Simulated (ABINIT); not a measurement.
# Excitons of GaP (P6_3mc): kernels and approximations

Wanted: excitons and ε₂ of GaP (P6_3mc), with cost.

Program: ABINIT 10.8.3. Level of theory: LDA and many-body steps on it, plane waves. Results are calculated unless marked as measured.

### Step 1. The starting structure

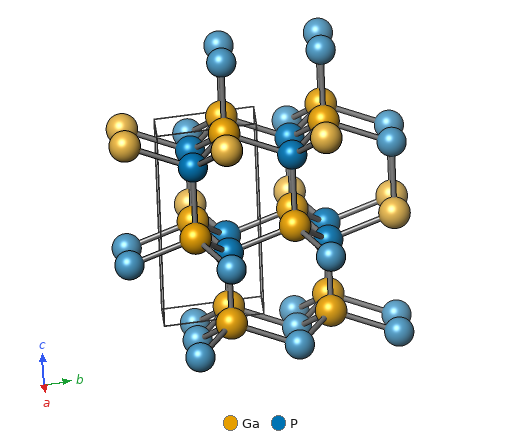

The cell as given, slightly off an axis (gallium orange, phosphorus blue). 2×2×1 cells are drawn. Some periodic images of atoms are drawn too.

The cell and positions are those that the Materials Project relaxed with its own functionals (PBE, PBE+U or r2SCAN), kept fixed. This is not the form that GaP usually takes at ambient conditions.

### Step 2. Empty states on the mesh, 3×3×2 mesh, 106 bands

This step: ABINIT 10.8.3; DFT, LDA, plane waves, norm-conserving pseudopotentials.

The sums over transitions need many empty states on a uniform mesh; this step solves for them.

Contents of run.abi:

```
acell 3*1.0 Angstrom
rprim 
  3.841718884622 -0.000000000005 0.000000000000
  -1.920859442307 3.327026148284 0.000000000000
  0.000000000000 0.000000000000 6.332932730000
ntypat 2
znucl 31 15
natom 4
typat 1 1 2 2
xred 
  0.666666666667 0.333333333333 0.500054490000
  0.333333333333 0.666666666667 0.000054490000
  0.666666666667 0.333333333333 0.873945510000
  0.333333333333 0.666666666667 0.373945510000
pp_dirpath "pseudos"
pseudos "Ga.upf, P.upf"
ecut 45
ngkpt 3 3 2
nshiftk 1
shiftk 0 0 0
kptopt 1
chksymbreak 0
iscf -2
irdden 1
istwfk *1
nband 106
nbdbuf 8
tolwfr 1e-09
nstep 60
prtvol 0
indata_prefix "in"
outdata_prefix "out"
tmpdata_prefix "tmp"
```

Started as:

```console
OMP_NUM_THREADS=1 mpirun -n 4 abinit run.abi > log
```

Numbers of over 12 decimals in the logs are rounded to 6 here.

Output:

```text
.Version 10.8.3 of ABINIT. v10.8.2 released Aug 2026.

 Symmetries : space group P6_3 m c (#186); Bravais hP (primitive hexag.)
[... echo of the input left out ...]
== DATASET  1 ==================================================================
-   mpi_nproc: 4, omp_nthreads: 1 (-1 if OMP is not activated)

--- !DatasetInfo
iteration_state: {dtset: 1, }
dimensions: {natom: 4, nkpt: 6, mband: 106, nsppol: 1, nspinor: 1, nspden: 1, mpw: 7893, }
cutoff_energies: {ecut:  45.0, pawecutdg:  -1.0, }
[...]
1.71675    1.75435    1.75775    1.75775    1.80155    1.80155    1.81827    1.81827
   1.82036    1.82870    1.84942    1.85022    1.85022    1.85163    1.86872    1.89196
   1.89201    1.89482
 prteigrs : prtvol=0 or 1, do not print more k-points.

== END DATASET(S) ==============================================================
================================================================================

 -outvars: echo values of variables after computation  --------
            nband         106
             nkpt           6
          spgroup         186
 [... the other variables as echoed above ...]

 Calculation completed.
```

Run time: 68 s. Hardware: 4 MPI ranks of Intel Xeon Platinum 8488C (Sapphire Rapids), shared host; peak memory 0.42 GiB; 4.5 min of CPU time.

This step gave:

- gap: 1.189 eV
- k of the valence top: 0, 0, 0
- k of the conduction bottom: 0, 0, 0
- least direct gap: 1.189 eV
- k points computed: 6
- lowest point of the top converged band, above the valence top: 44.49 eV

On this mesh the gap is 1.189 eV.

The density comes from a self-consistent run that is not shown.

### Step 3. Screening, 3×3×2 mesh, 98 bands, screening to 119.7 eV

The RPA dielectric matrix is built and inverted for each q.

This step: RPA screening on LDA, plane waves, norm-conserving pseudopotentials.

run.abi: that of step 2 with these lines changed.

```diff
@@ -22,10 +22,11 @@
 chksymbreak 0
-iscf -2
-irdden 1
 istwfk *1
-nband 106
-nbdbuf 8
-tolwfr 1e-09
-nstep 60
-prtvol 0
+occopt 1
+irdwfk 1
+optdriver 3
+nband 98
+ecuteps 4.4
+inclvkb 2
+awtr 1
+symchi 1
 indata_prefix "in"
```

Output:

```text
.Version 10.8.3 of ABINIT. v10.8.2 released Aug 2026.

 Symmetries : space group P6_3 m c (#186); Bravais hP (primitive hexag.)
[... echo of the input left out ...]
== DATASET  1 ==================================================================
-   mpi_nproc: 4, omp_nthreads: 1 (-1 if OMP is not activated)

--- !DatasetInfo
iteration_state: {dtset: 1, }
dimensions: {natom: 4, nkpt: 6, mband: 98, nsppol: 1, nspinor: 1, nspden: 1, mpw: 7893, }
cutoff_energies: {ecut:  45.0, pawecutdg:  -1.0, }
[...]
--------------------------------------------------------------------------------
[... chi0 elements left out ...]
 For q-point:  0.000010 0.000020 0.000030
  dielectric constant =  21.5851
  dielectric constant without local fields =  23.6103

  Average fulfillment of the sum rule on Im[epsilon] for q-point    1 :     31.82  [%]
[... wings left out ...]
  q-point number  2        q = ( 0.333333, 0.000000, 0.000000) [r.l.u.]
--------------------------------------------------------------------------------
[... chi0 elements left out ...]
  Average fulfillment of the sum rule on Im[epsilon] for q-point    2 :     34.14  [%]

 [... 4 further q-points ...]
```

The job ended after 35 s (4 MPI ranks; peak memory 1 GiB; 2.3 min of CPU time).

This step gave:

| Quantity | Value |
| --- | --- |
| ε∞ with local fields, on this mesh, along the program's q direction | 21.59 |
| the same without local fields | 23.61 |
| plasma frequency | 29.76 eV |
| plane waves in the screening matrix | 245 |

Local fields lower ε∞ by 9 %. On a Γ-centred mesh this coarse the value itself is usually too large, while a short band sum pulls it down.

### Step 4. Self-energy, 3×3×2 mesh, 98 bands, screening to 119.7 eV

The self-energy is evaluated for the states that the input lists, and the levels follow from it, in one-shot runs by the linearised quasiparticle equation.

This step: G0W0 on LDA, plane waves, norm-conserving pseudopotentials.

run.abi: that of step 3 with these lines changed.

```diff
@@ -25,8 +25,15 @@
 irdwfk 1
-optdriver 3
+optdriver 4
 nband 98
+gwcalctyp 0
+ecutsigx 45
+symsigma 1
+nkptgw 1
+kptgw 
+  0.0000000000 0.0000000000 0.0000000000
+bdgw 
+  25 28
 ecuteps 4.4
-inclvkb 2
-awtr 1
-symchi 1
+irdscr 1
+ppmodel 1
 indata_prefix "in"
```

Output:

```text
.Version 10.8.3 of ABINIT. v10.8.2 released Aug 2026.

 Symmetries : space group P6_3 m c (#186); Bravais hP (primitive hexag.)
[... echo of the input left out ...]
== DATASET  1 ==================================================================
-   mpi_nproc: 4, omp_nthreads: 1 (-1 if OMP is not activated)

--- !DatasetInfo
iteration_state: {dtset: 1, }
dimensions: {natom: 4, nkpt: 6, mband: 98, nsppol: 1, nspinor: 1, nspden: 1, mpw: 7893, }
cutoff_energies: {ecut:  45.0, pawecutdg:  -1.0, }
[...]
26   5.178 -13.249 -15.208   1.674   0.783  -0.277 -13.472  -0.222   4.956
       27   6.366 -12.238  -7.446  -3.799   0.798  -0.253 -11.445   0.793   7.159
       28   6.783 -13.132  -8.164  -3.839   0.792  -0.263 -12.239   0.893   7.676

== END DATASET(S) ==============================================================
================================================================================

 -outvars: echo values of variables after computation  --------
           etotal      0.0000000000E+00
            nband          98
             nkpt           6
          spgroup         186
 [... the other variables as echoed above ...]

 Calculation completed.
```

The job ended after 6.6 s (4 MPI ranks; peak memory 0.88 GiB).

Numbers from this step:

- G0W0 gap on the points computed: 2.203 eV
- starting gap on the mesh: 1.189 eV
- k of the valence top: 0, 0, 0
- k of the conduction bottom: 0, 0, 0
- least direct G0W0 gap on the computed points: 2.203 eV

The gap on the mesh goes from 1.19 eV to 2.20 eV, a correction of +1.01 eV.

The gap opens by 1.014 eV; the next steps shift the empty bands rigidly by 1.014 eV.

### Step 5. Excitons

Optical absorption needs the electron-hole interaction, solved here in a basis of vertical transitions on the mesh.

This step: Bethe-Salpeter equation on LDA with a scissors shift, plane waves, norm-conserving pseudopotentials.

run.abi: that of step 4 with these lines changed.

```diff
@@ -25,15 +25,17 @@
 irdwfk 1
-optdriver 4
-nband 98
-gwcalctyp 0
-ecutsigx 45
-symsigma 1
-nkptgw 1
-kptgw 
-  0.0000000000 0.0000000000 0.0000000000
-bdgw 
-  25 28
-ecuteps 4.4
+optdriver 99
+bs_calctype 1
+mbpt_sciss 1.014 eV
+bs_loband 21
+nband 34
+bs_exchange_term 1
+bs_coulomb_term 11
+bs_coupling 0
+bs_algorithm 1
+bs_freq_mesh 0 8 0.05 eV
+zcut 0.15 eV
+ecuteps 4
+ecutwfn 22.5
+inclvkb 2
 irdscr 1
-ppmodel 1
 indata_prefix "in"
```

Output:

```text
.Version 10.8.3 of ABINIT. v10.8.2 released Aug 2026.

 Symmetries : space group P6_3 m c (#186); Bravais hP (primitive hexag.)
[... echo of the input left out ...]
== DATASET  1 ==================================================================
-   mpi_nproc: 4, omp_nthreads: 1 (-1 if OMP is not activated)

--- !DatasetInfo
iteration_state: {dtset: 1, }
dimensions: {natom: 4, nkpt: 6, mband: 34, nsppol: 1, nspinor: 1, nspden: 1, mpw: 2814, }
cutoff_energies: {ecut:  22.5, pawecutdg:  -1.0, }
electrons: {nelect:   5.20000000E+01, charge:   0.00000000E+00, occopt:   1.00000000E+00, tsmear:   1.00000000E-02, }

 Exciton: Calculation of dielectric properties by solving the Bethe-Salpeter equation
 in frequency domain and reciprocal space on a transitions basis set.
 Based on a program developed by L. Reining, V. Olevano, F. Sottile,
 S. Albrecht, and G. Onida. Incorporated in ABINIT by M. Giantomassi.

.Using double precision arithmetic ; gwpc =  8

[... cell and pseudopotentials left out ...]
--------------------------------------------------------------------------------

 ==== K-mesh for the wavefunctions ====
 Number of points in the irreducible wedge :     6
[... list of points left out ...]
 Together with 12 symmetry operations and time-reversal symmetry
 yields    18 points in the full Brillouin Zone.

 ==== Q-mesh for the screening function ====
 Number of points in the irreducible wedge :     6
[... list of points left out ...]
 Together with 12 symmetry operations and time-reversal symmetry
 yields    18 points in the full Brillouin Zone.

 vcoul_init : cutoff-mode = AUXILIARY_FUNCTION
 q-points for optical limit:   1
     1)      0.000010    0.000020    0.000030
 setmesh: FFT mesh size selected  =    20x   20x   40
          total number of points  =        16000

 ==== Fundamental parameters for the solution of the Bethe-Salpeter equation: ====
 Algorithm: Direct diagonalization.
 Dimension of the v, W matrices,  npweps  = 209
 Cutoff for the wavefunctions,    npwwfn  = 2779
 Number of k-points in the IBZ,   nkibz   = 6
 Highest empty band included,     nband   = 34
 === Spin UP ===
 Number of resonant transitions          864
 Lowest occupied state                   21
 Highest occupied state                  26
 Lowest unoccupied state                 27
 Highest unoccupied state                34
 Minimum frequency [eV]           Emin    =   0.00
 Maximum frequency [eV]           Emax    =   8.00
 Frequency step [eV]              dE      =   0.05
 Lorentzian broadening [eV]       eta     =   0.15
 RPA L0 with KS energies and KS wavefunctions
 Scissors operator energy [eV] =          1.01
 Local fields effects (v term) included
 Excitonic effects (W term) included
 Full W_GG' included
 W is read from an external SCR file
 Resonant-only calculation (Hermitian case)

 Calculating epsilon_Macro(q-->0,w), along the following directions:
 q = (  1.000634  0.000000  0.000000) [r.l.u.]
 q = (  0.000000  1.000634  0.000000) [r.l.u.]
 q = (  0.000000  0.000000  1.904688) [r.l.u.]
 q = (  1.155433 -0.577716  0.000000) [r.l.u.]
 q = ( -0.000000  1.000634  0.000000) [r.l.u.]
 q = (  0.000000  0.000000  1.904688) [r.l.u.]
 Number of electrons calculated from density =   51.3717; Expected =   52.0000
 average of density, n =  0.094046
 r_s =    1.3641
 omega_plasma =   29.5819 [eV]

. Writing resonant excitonic Hamiltonian on file out_BSR; file size=   0.01 [Gb].
 Direct diagonalization of the resonant excitonic Hamiltonian, Matrix size= 864
. Using LAPACK sequential version.
 Excitonic eigenvalues in eV up to n=   32
   2.05206   2.05206   2.30156   2.49398   2.49409   2.67681   3.27083   3.27107
   3.35921   3.35947   3.38168   3.49963   3.49971   3.50512   3.53889   3.54011
   3.55485   3.55615   3.58646   3.58751   3.58804   3.58909   3.76563   3.76569
   4.12753   4.12769   4.20424   4.20701   4.20704   4.21498   4.39517   4.41542

 First excitonic eigenvalue=    2.05 [eV]
 Last  excitonic eigenvalue=   18.10 [eV]

 GW  direct gap       2.20  0.00 [eV]
 EXC direct gap       2.05  0.00 [eV]
 EXC binding energy   0.15  0.00 [eV]

 Excitonic eigenvalues up to the GW energy gap [eV]
  1 (  2.05  0.00)
  2 (  2.05  0.00)

 Macroscopic dielectric function:
 omega [eV] <KS_RPA_nlf>  <GW_RPA_nlf>  <BSE>
   0.0000  22.7084   0.0000  17.0559   0.0000  19.1244   0.0000
   0.0500  22.7169   0.0526  17.0587   0.0165  19.1283   0.0237
   0.1000  22.7426   0.1056  17.0668   0.0330  19.1401   0.0475
   0.1500  22.7857   0.1594  17.0805   0.0496  19.1597   0.0715
   0.2000  22.8464   0.2146  17.0996   0.0664  19.1873   0.0957
   0.2500  22.9252   0.2715  17.1243   0.0833  19.2229   0.1203
   0.3000  23.0229   0.3308  17.1547   0.1005  19.2666   0.1452
   0.3500  23.1401   0.3930  17.1908   0.1180  19.3187   0.1708
   0.4000  23.2779   0.4589  17.2327   0.1359  19.3793   0.1969
   0.4500  23.4375   0.5291  17.2806   0.1541  19.4486   0.2237

 Writing KS-RPA macroscopic dielectric function without local fields to file: out_RPA_NLF_MDF
 Writing GW-RPA macroscopic dielectric function without local fields to file: out_GW_NLF_MDF
 Writing EXC Macroscopic dielectric function to file: out_EXC_MDF

== END DATASET(S) ==============================================================
================================================================================

 -outvars: echo values of variables after computation  --------
           etotal      0.0000000000E+00
            nband          34
             nkpt           6
          spgroup         186
 [... the other variables as echoed above ...]

 Calculation completed.
```

Elapsed: 31 s, on 4 MPI ranks; peak memory 0.45 GiB.

Numbers from this step:

```
direct gap of the transition levels                            : 2.203 eV
transitions in the window                                      : 864
first strong exciton (over a fiftieth of the strongest listed) : 2.494 eV
lowest state                                                   : 2.052 eV
binding of the lowest state below the direct gap               : 0.1509 eV
Coulomb term of one mesh cell                                  : 0.1671 eV
```

The binding is 0.90 times the screened Coulomb term of one mesh cell (0.17 eV), so it is not shown settled.

The lowest state lies at 2.052 eV, 0.151 eV under the direct gap.

Lines within 3 meV are set at the lowest of them, and the highest group, which the list may cut short, is left out; lines within 3 meV are set at the lowest of them, and the highest group, which the list may cut short, is left out. Lines of the exciton spectrum (strongest = 100):

| position (eV) | lines merged | oscillator strength, relative |
| --- | --- | --- |
| 2.052 | 2 | 0.0 |
| 2.302 | 1 | 0.0 |
| 2.494 | 2 | 93 |
| 2.677 | 1 | 45 |
| 3.271 | 2 | 100 |
| 3.359 | 2 | 0.0 |
| 3.382 | 1 | 0.0 |
| 3.500 | 2 | 0.1 |

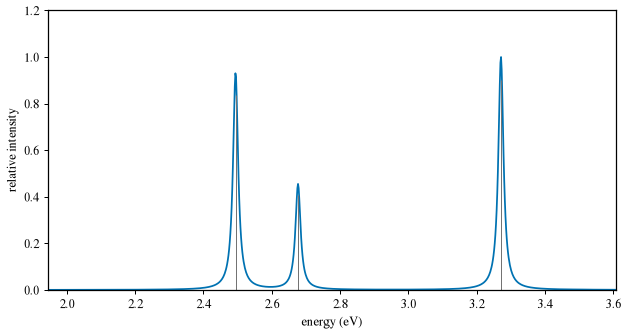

The exciton spectrum, broadened with Lorentzians of width 0.018 eV; bars mark the lines.

The ε₂ has structure finer than the step of the table below, so its rows give means over 0.5 eV, whole bins alone (the curve runs from 0 to 7.95 eV). Peaks (eV: height): BSE 2.50: 41.1, 3.25: 39.8, 4.45: 66.8; no electron-hole interaction 2.65: 28.9, 3.65: 27.1, 4.80: 61.1; Kohn-Sham, no shift 1.65: 28.6, 2.65: 27.4, 3.80: 60.5.

Mean over the three Cartesian directions of q; broadening 0.15 eV; transition window only. Limits: finite bands, cutoff and mesh; no spin-orbit coupling; coarse k mesh; exciton not shown settled in the k mesh. Table of ε₂ by photon energy; means over each step:

| photon energy (eV) | BSE | no electron-hole interaction | Kohn-Sham, no shift |
| --- | --- | --- | --- |
| 0.5 | 0.256 | 0.175 | 0.633 |
| 1.0 | 0.625 | 0.413 | 2.38 |
| 1.5 | 1.43 | 0.872 | 17.9 |
| 2.0 | 5.13 | 2.45 | 13.6 |
| 2.5 | 30.2 | 17.5 | 21.3 |
| 3.0 | 21.2 | 14.1 | 10.5 |
| 3.5 | 24.2 | 21.0 | 25.2 |
| 4.0 | 12.5 | 10.9 | 50.0 |
| 4.5 | 44.8 | 23.9 | 17.6 |
| 5.0 | 25.2 | 50.8 | 15.2 |
| 5.5 | 8.68 | 18.2 | 14.9 |
| 6.0 | 8.95 | 15.2 | 10.2 |
| 6.5 | 9.76 | 15.0 | 5.94 |
| 7.0 | 8.98 | 10.3 | 1.59 |
| 7.5 | 3.99 | 6.16 | 1.48 |

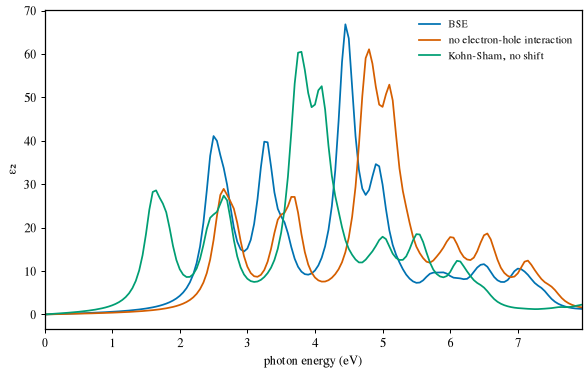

ε₂, plotted against photon energy.

### Step 6. Triplet (no exchange term)

run.abi: that of step 5 with these lines changed.

```diff
@@ -28,5 +28,5 @@
 mbpt_sciss 1.014 eV
-bs_loband 21
-nband 34
-bs_exchange_term 1
+bs_loband 22
+nband 31
+bs_exchange_term 0
 bs_coulomb_term 11
@@ -34,3 +34,3 @@
 bs_algorithm 1
-bs_freq_mesh 0 8 0.05 eV
+bs_freq_mesh 0 6 0.05 eV
 zcut 0.15 eV
```

Output:

```text
.Version 10.8.3 of ABINIT. v10.8.2 released Aug 2026.

 Symmetries : space group P6_3 m c (#186); Bravais hP (primitive hexag.)
[... echo of the input left out ...]
== DATASET  1 ==================================================================
-   mpi_nproc: 4, omp_nthreads: 1 (-1 if OMP is not activated)

--- !DatasetInfo
iteration_state: {dtset: 1, }
dimensions: {natom: 4, nkpt: 6, mband: 31, nsppol: 1, nspinor: 1, nspden: 1, mpw: 2814, }
cutoff_energies: {ecut:  22.5, pawecutdg:  -1.0, }
electrons: {nelect:   5.20000000E+01, charge:   0.00000000E+00, occopt:   1.00000000E+00, tsmear:   1.00000000E-02, }

 Exciton: Calculation of dielectric properties by solving the Bethe-Salpeter equation
 in frequency domain and reciprocal space on a transitions basis set.
 Based on a program developed by L. Reining, V. Olevano, F. Sottile,
 S. Albrecht, and G. Onida. Incorporated in ABINIT by M. Giantomassi.

.Using double precision arithmetic ; gwpc =  8

[... cell and pseudopotentials left out ...]
--------------------------------------------------------------------------------

 ==== K-mesh for the wavefunctions ====
 Number of points in the irreducible wedge :     6
[... list of points left out ...]
 Together with 12 symmetry operations and time-reversal symmetry
 yields    18 points in the full Brillouin Zone.

 ==== Q-mesh for the screening function ====
 Number of points in the irreducible wedge :     6
[... list of points left out ...]
 Together with 12 symmetry operations and time-reversal symmetry
 yields    18 points in the full Brillouin Zone.

 vcoul_init : cutoff-mode = AUXILIARY_FUNCTION
 q-points for optical limit:   1
     1)      0.000010    0.000020    0.000030
 setmesh: FFT mesh size selected  =    20x   20x   40
[...]
q = (  0.000000  0.000000  1.904688) [r.l.u.]
 Number of electrons calculated from density =   51.3717; Expected =   52.0000
 average of density, n =  0.094046
 r_s =    1.3641
 omega_plasma =   29.5819 [eV]

. Writing resonant excitonic Hamiltonian on file out_BSR; file size=   0.00 [Gb].
 Direct diagonalization of the resonant excitonic Hamiltonian, Matrix size= 450
. Using LAPACK sequential version.
 Excitonic eigenvalues in eV up to n=   32
   2.02196   2.02198   2.22398   2.43719   2.43725   2.63392   3.20993   3.21033
   3.27836   3.28011   3.33814   3.49225   3.49233   3.50014   3.50129   3.50514
   3.53691   3.53806   3.58330   3.58488   3.58637   3.58795   3.72919   3.72939
   4.09754   4.09863   4.10604   4.15762   4.19577   4.19580   4.31082   4.31675

 First excitonic eigenvalue=    2.02 [eV]
 Last  excitonic eigenvalue=   13.93 [eV]

 GW  direct gap       2.20  0.00 [eV]
 EXC direct gap       2.02  0.00 [eV]
 EXC binding energy   0.18  0.00 [eV]

 Excitonic eigenvalues up to the GW energy gap [eV]
  1 (  2.02  0.00)
  2 (  2.02  0.00)

 Macroscopic dielectric function:
 omega [eV] <KS_RPA_nlf>  <GW_RPA_nlf>  <BSE>
   0.0000  22.1882   0.0000  16.6060   0.0000  19.4836   0.0000
   0.0500  22.1967   0.0524  16.6087   0.0163  19.4879   0.0260
   0.1000  22.2222   0.1052  16.6168   0.0327  19.5008   0.0522
[...]
0.4000  22.7555   0.4572  16.7814   0.1349  19.7634   0.2164
   0.4500  22.9145   0.5272  16.8290   0.1530  19.8396   0.2461

 Writing KS-RPA macroscopic dielectric function without local fields to file: out_RPA_NLF_MDF
 Writing GW-RPA macroscopic dielectric function without local fields to file: out_GW_NLF_MDF
 Writing EXC Macroscopic dielectric function to file: out_EXC_MDF

== END DATASET(S) ==============================================================
================================================================================

 -outvars: echo values of variables after computation  --------
           etotal      0.0000000000E+00
            nband          31
             nkpt           6
          spgroup         186
 [... the other variables as echoed above ...]

 Calculation completed.
```

It took 13 s on 4 MPI ranks; peak memory 0.45 GiB; 50 s of CPU time.

The lowest triplet lies at 2.022 eV; without spin-orbit coupling triplets are dark, so no spectrum is read.

(Continued in part 2 of 3.)

[Paths, hosts, dates, memory and timing lines, banners, echoed tables and standing remarks are left out of the program output.]

[Logs are printed without paths, hosts, clocks, repeated set-up lines and the standing remarks that a program may print on its own settings, such as how far it seeks lower states.]

[Runs of the session that timed out or met a known fault of the program may be left out.]

[Hosts, paths, dates, database ids (printed as entryN), source tags and the programs' standing remarks are cut or masked in the printed files.]

[G0W0 gaps are taken among the corrected bands and points alone; a level outside them can change the order at an edge.]

[Where the unnamed code stands beside ABINIT at settings called matched, ABINIT's density can come from a denser mesh and the files from another edition; pairs whose starting gaps differed by over 0.03 eV were left out, so agreement reads better than it is.]
